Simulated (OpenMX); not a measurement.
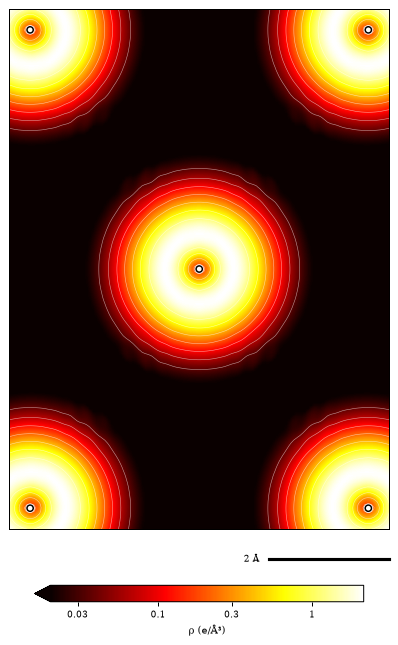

Figure 1: Rb. Valence pseudo-density on the (011) plane of the conventional cell. Circles mark the nuclei in the plane (Rb).

Space group Im-3m.

Computed with OpenMX Kohn-Sham DFT of a periodic cell, PBE, spin-orbit coupling, OpenMX 2013 PBE set in OpenMX.

The density is the valence pseudo-density of a pseudopotential calculation; it isn't the true density close to the nuclei.

```
CELL_PARAMETERS angstrom
5.60500 0.00000 0.00000
0.00000 5.60500 0.00000
0.00000 0.00000 5.60500
ATOMIC_POSITIONS crystal
Rb 0.00000 0.00000 0.00000
Rb 0.50000 0.50000 0.50000
```

> What does the map show?

Atoms in the plane: Rb.
Rb–Rb (4.85 Å): ρ at the midpoint is about 0.01 e/Å³.
Between the atoms the lowest density in this plane is 0.01 e/Å³.

The OpenMX run behind this took 1.7 min (wall time) on one thread of Arm Neoverse V2. Launch command: `openmx Rb.dat -nt 1 > Rb.std`. The host was shared with other jobs.
